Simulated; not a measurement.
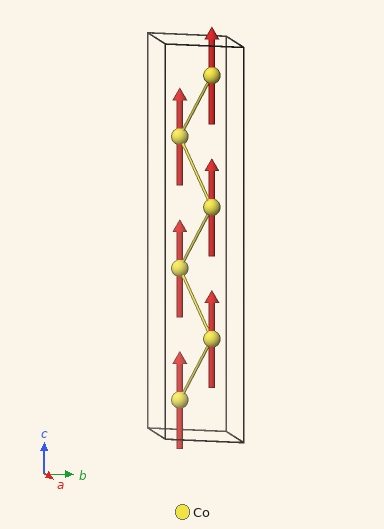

Ball-and-stick drawing of the structure, looking slightly off an axis. The simulation cell is drawn as a box. Arrows are the site magnetic moments above 0.25 μB; longer means larger, and red and blue are up and down (without spin-orbit coupling the axis itself is arbitrary).

This is the state reached for Co. Theory: DFT PBEsol, scalar-relativistic, plane waves, PAW. Numerical settings: plane-wave cutoff 420 eV, a 27×27×5 k-point grid, Gaussian smearing of 0.15 eV, collinear spins.

**Characterise the magnetic order.**

Ferromagnetic (within this cell). Site moments: 6 Co +1.6 μB. The net spin moment of the whole cell is 9.4 μB, including what lies between the atoms and on sites without an arrow.

Its origin is a structure listed in the Materials Project. Earlier steps of the study, as a rule a relaxation of our own, may have changed the cell and positions, so they can lie some per cent off the listed ones. It went into a calculation with the program.

Cost: the PBEsol single point behind this (6 atoms in its input) needed 89 s of wall time on 2 threads of Arm Neoverse V2, with a peak memory of 1.5 GiB. The host was shared with other jobs. The program was a development build.
